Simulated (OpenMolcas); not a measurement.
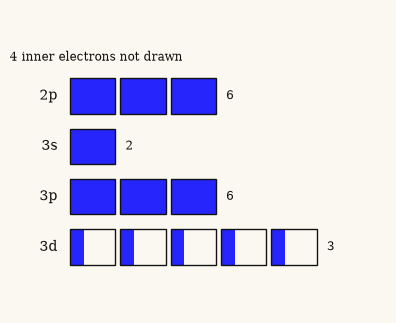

*The outer shells of the leading configuration of the lowest level: a box for each of the 2l + 1 orbitals, shaded by the share of the shell that is filled, with the electron count at the right.*

Run report: Mn⁴⁺, multiconfigurational calculation (part 1 of 2)

- system: Mn⁴⁺, among 5 point charges of −1.5 e at 1.67 Å, square pyramid (C4v), axial distortion 0.92, whose field is part of the energies.
- method: state-averaged CASSCF, active space 3 electrons in the shell 3d, basis ANO-RCC-VDZP, DKH2 scalar Hamiltonian, spin-orbit coupling by RASSI with atomic mean-field integrals (OpenMolcas)

Key numbers:

```tsv
quantity	value
outcome	converged
energy of the lowest spin-free term	−1163.26526 hartree
energy of the lowest spin-orbit level	−1163.26579 hartree
largest spread among components of a term	0.0 cm⁻¹
hardware	1 thread of Arm Neoverse V1, 24 GiB of memory available, shared host
wall time	11 s
```

Remarks:

Without dynamic correlation the splittings between terms come out too large, often by 20 to 50 %. Caveats: point charges lack covalency, field too small at true ligand charges.

The input:
```
&GATEWAY
Coord
1

Mn 0.0 0.0 0.0
Basis=ANO-RCC-VDZP
Group=NoSym
NoMove
AngMom=0.0 0.0 0.0
AMFI
XField
5 Angstrom 0
1.670000 0.000000 0.000000 -1.500000
0.000000 1.670000 0.000000 -1.500000
-1.670000 0.000000 0.000000 -1.500000
0.000000 -1.670000 0.000000 -1.500000
0.000000 0.000000 1.536400 -1.500000
&SEWARD
&RASSCF
FileOrb=start.orb
Symmetry=1
Spin=4
nActEl=3 0 0
Inactive=9
Ras2=5
CIRoot=10 10 1
SDav=10
CIMx=300
Iter=120 100
PrWF=0.3
OrbListing=Nothing
MaxOrb=0
>>> COPY $Project.JobIph JOB001
&RASSCF
FileOrb=start.orb
Symmetry=1
Spin=2
nActEl=3 0 0
Inactive=9
Ras2=5
CIRoot=40 40 1
SDav=40
CIMx=300
Iter=120 100
PrWF=0.3
OrbListing=Nothing
MaxOrb=0
>>> COPY $Project.JobIph JOB002
&RASSI
NrOfJobIphs=2 10 40
1 2 3 4 5 6 7 8 9 10
1 2 3 4 5 6 7 8 9 10 11 12 13 14 15 16 17 18 19 20 21 22 23 24 25 26 27
28 29 30 31 32 33 34 35 36 37 38 39 40
IphNames
JOB001
JOB002
EJob
SpinOrbit
DIPRint=1.0
SOCoupling=1000.0
Subsets=2
Property=9
'ANGMOM' 1 'ANGMOM' 2 'ANGMOM' 3 'MLTPL  1' 1 'MLTPL  1' 2 'MLTPL  1' 3
'AMFI' 1 'AMFI' 2 'AMFI' 3
SOProperty=3
'ANGMOM' 1 'ANGMOM' 2 'ANGMOM' 3
```

The file start.orb holds starting orbitals from an earlier step. A driver script formed the levels outside the program, from RASSI's spin-orbit matrix and the active-space energies, averaged over the components of each term or state.

Launched with:
```bash
OMP_NUM_THREADS=1 MOLCAS_MEM=1689 MOLCAS_PROJECT=a pymolcas a.inp > a.log  # once for each step of the input, in one work folder
```

Output (extracts):
```
--- SEWARD ---
Basis set label: MN.ANO-RCC...5S4P2D1F.

      Electronic valence basis set:
      ------------------
      Associated Effective Charge  25.000000 au
      Associated Actual Charge     25.000000 au
      Nuclear Model: Point charge

      Shell  nPrim  nBasis  Cartesian Spherical Contaminant
         s      21       5        X
         p      15       4        X
         d      10       2                 X
         f       6       1                 X
                  Relativistic Douglas-Kroll-Hess integrals:
                    - DKH order of Hamiltonian: 2
                    - DKH order of Properties : 0
                  Atomic mean-field integrals
--- RASSCF ---
Wave function specifications:
      -----------------------------

      Number of closed shell electrons          18
      Number of electrons in active shells       3
      Max number of holes in RAS1 space          0
      Max nr of electrons in RAS3 space          0
      Number of inactive orbitals                9
      Number of active orbitals                  5
      Number of secondary orbitals              20
      Spin quantum number                      1.5
      State symmetry                             1
Orbital specifications:
      -----------------------

      Symmetry species                           1
                                                 a
      Frozen orbitals                            0
      Inactive orbitals                          9
      Active orbitals                            5
      RAS1 orbitals                              0
      RAS2 orbitals                              5
      RAS3 orbitals                              0
      Secondary orbitals                        20
      Deleted orbitals                           0
      Number of basis functions                 34
      Number of CSFs                            10
      Number of root(s) required                10
      Iter CI   SX   CI       RASSCF       Energy    max ROT     max BLB   max BLB  Level Ln srch  Step   QN
          iter iter root      energy       change     param      element    value   shift minimum  type update
 Nr of preliminary CI iterations:   1
      Total energies have been shifted. Add                -1000.00 au
        1   1    8    0  -162.80179524    0.00E+00   2.47E-01*   8  21 1 -6.00E-01*  0.00   0.00    SX    NO
        2   1    9    0  -163.20081967   -3.99E-01*  5.53E-02    9  22 1  2.09E-01*  0.06   0.00    SX    NO
        3   1    8    0  -163.21412074   -1.33E-02* -5.92E-02    8  21 1 -4.39E-02*  0.00   0.00    SX    NO
        4   1    8    0  -163.21563064   -1.51E-03* -7.01E-02    9  22 1  2.74E-02*  0.02   0.00    SX    NO
        5   1    8    0  -163.21531557    3.15E-04*  5.51E-02   12  15 1  1.71E-02*  0.00   0.48    SX   YES
        6   1    7    0  -163.21688056   -1.56E-03*  1.55E-02   12  15 1 -6.39E-03*  0.00   0.77    QN   YES
        7   1    7    0  -163.21704662   -1.66E-04* -3.12E-03    7  20 1  2.33E-03*  0.00   0.86    QN   YES
        8   1    7    0  -163.21705483   -8.21E-06*  1.52E-03    8  21 1 -9.46E-04*  0.00   0.72    QN   YES
        9   1    6    0  -163.21705683   -2.00E-06* -1.96E-04   12  19 1  7.28E-05   0.00   0.96    QN   YES
       10   1    6    0  -163.21705685   -1.64E-08*  3.65E-05    9  22 1  3.97E-05   0.00   0.76    QN   YES
       11   1    5    0  -163.21705685   -2.44E-09  -5.49E-06    9  22 1 -2.69E-06   0.00   0.94    QN   YES
      Convergence after 11 iterations
       12   1    5    0  -163.21705685   -3.00E-11  -5.49E-06   13  17 1  4.38E-07   0.00   0.94    QN   YES
      Natural orbitals and occupation numbers for root  1
      sym 1:   1.000000   1.000000   0.000000   1.000000   0.000000
      Natural orbitals and occupation numbers for root  2
      sym 1:   0.945114   0.054886   1.000000   0.945114   0.054886
      Natural orbitals and occupation numbers for root  3
      sym 1:   0.945114   1.000000   0.945114   0.054886   0.054886
::    RASSCF root number  1 Total energy:  -1163.26526324
::    RASSCF root number  2 Total energy:  -1163.25185369
::    RASSCF root number  3 Total energy:  -1163.25185369
::    RASSCF root number  4 Total energy:  -1163.24492611
::    RASSCF root number  5 Total energy:  -1163.23635047
::    RASSCF root number  6 Total energy:  -1163.23400433
::    RASSCF root number  7 Total energy:  -1163.23400433
::    RASSCF root number  8 Total energy:  -1163.16345165
::    RASSCF root number  9 Total energy:  -1163.14443051
::    RASSCF root number 10 Total energy:  -1163.14443051
--- RASSCF ---
Wave function specifications:
      -----------------------------

      Number of closed shell electrons          18
      Number of electrons in active shells       3
      Max number of holes in RAS1 space          0
      Max nr of electrons in RAS3 space          0
      Number of inactive orbitals                9
      Number of active orbitals                  5
      Number of secondary orbitals              20
      Spin quantum number                      0.5
      State symmetry                             1
Orbital specifications:
      -----------------------

      Symmetry species                           1
                                                 a
      Frozen orbitals                            0
      Inactive orbitals                          9
      Active orbitals                            5
      RAS1 orbitals                              0
      RAS2 orbitals                              5
      RAS3 orbitals                              0
      Secondary orbitals                        20
      Deleted orbitals                           0
      Number of basis functions                 34
      Number of CSFs                            40
      Number of root(s) required                40
      Iter CI   SX   CI       RASSCF       Energy    max ROT     max BLB   max BLB  Level Ln srch  Step   QN
          iter iter root      energy       change     param      element    value   shift minimum  type update
 Nr of preliminary CI iterations:   1
      Total energies have been shifted. Add                -1000.00 au
        1   1    8    0  -163.08415435    0.00E+00  -1.51E-02   10  23 1 -1.02E-02*  0.00   0.00    SX    NO
        2   1    8    0  -163.08480884   -6.54E-04*  1.39E-02    9  20 1 -1.36E-02*  0.00   0.00    SX    NO
        3   1    8    0  -163.08489334   -8.45E-05*  1.53E-02    7  22 1  6.62E-03*  0.00   0.00    SX    NO
        4   1    8    0  -163.08489886   -5.52E-06*  1.72E-02    7  22 1 -4.27E-03*  0.00   0.00    SX    NO
        5   1    8    0  -163.08489104    7.82E-06*  1.28E-02   12  15 1 -3.51E-03*  0.00   0.49    SX   YES
        6   1    7    0  -163.08497525   -8.42E-05*  3.75E-03   12  15 1  1.54E-03*  0.00   0.71    QN   YES
        7   1    6    0  -163.08499271   -1.75E-05*  3.33E-04    8  21 1 -2.16E-04*  0.00   1.02    QN   YES
        8   1    6    0  -163.08499277   -5.84E-08*  1.16E-04    8  21 1  1.23E-04*  0.00   0.64    QN   YES
        9   1    4    0  -163.08499279   -2.76E-08*  3.22E-06    7  22 1  2.59E-06   0.00   1.00    QN   YES
       10   1    3    0  -163.08499279   -1.34E-11   8.96E-07    7  22 1 -1.01E-06   0.00   0.80    QN   YES
      Convergence after 10 iterations
       11   1    3    0  -163.08499279    2.73E-12   8.96E-07    7  22 1  3.59E-08   0.00   0.80    QN   YES
      Natural orbitals and occupation numbers for root  1
      sym 1:   0.936241   0.096433   0.764911   0.936241   0.266175
      Natural orbitals and occupation numbers for root  2
      sym 1:   0.578107   0.117591   0.768124   1.192728   0.343450
      Natural orbitals and occupation numbers for root  3
      sym 1:   0.578107   0.343450   1.192728   0.768124   0.117591
::    RASSCF root number  1 Total energy:  -1163.16589343
::    RASSCF root number  2 Total energy:  -1163.16334048
::    RASSCF root number  3 Total energy:  -1163.16334048
::    RASSCF root number  4 Total energy:  -1163.16216616
::    RASSCF root number  5 Total energy:  -1163.15892338
::    RASSCF root number  6 Total energy:  -1163.15499507
::    RASSCF root number  7 Total energy:  -1163.15215538
::    RASSCF root number  8 Total energy:  -1163.15215538
::    RASSCF root number  9 Total energy:  -1163.15179336
::    RASSCF root number 10 Total energy:  -1163.13976520
::    RASSCF root number 11 Total energy:  -1163.13976520
::    RASSCF root number 12 Total energy:  -1163.13851041
::    RASSCF root number 13 Total energy:  -1163.13715700
::    RASSCF root number 14 Total energy:  -1163.13014215
::    RASSCF root number 15 Total energy:  -1163.12603943
::    RASSCF root number 16 Total energy:  -1163.12603943
::    RASSCF root number 17 Total energy:  -1163.11848703
::    RASSCF root number 18 Total energy:  -1163.11750123
::    RASSCF root number 19 Total energy:  -1163.11750123
::    RASSCF root number 20 Total energy:  -1163.11612747
::    RASSCF root number 21 Total energy:  -1163.11492584
::    RASSCF root number 22 Total energy:  -1163.11218006
::    RASSCF root number 23 Total energy:  -1163.11218006
::    RASSCF root number 24 Total energy:  -1163.10753876
::    RASSCF root number 25 Total energy:  -1163.10339988
::    RASSCF root number 26 Total energy:  -1163.09386930
::    RASSCF root number 27 Total energy:  -1163.09386930
::    RASSCF root number 28 Total energy:  -1163.08577215
::    RASSCF root number 29 Total energy:  -1163.03642878
::    RASSCF root number 30 Total energy:  -1163.03434942
```

(Continued in part 2.)
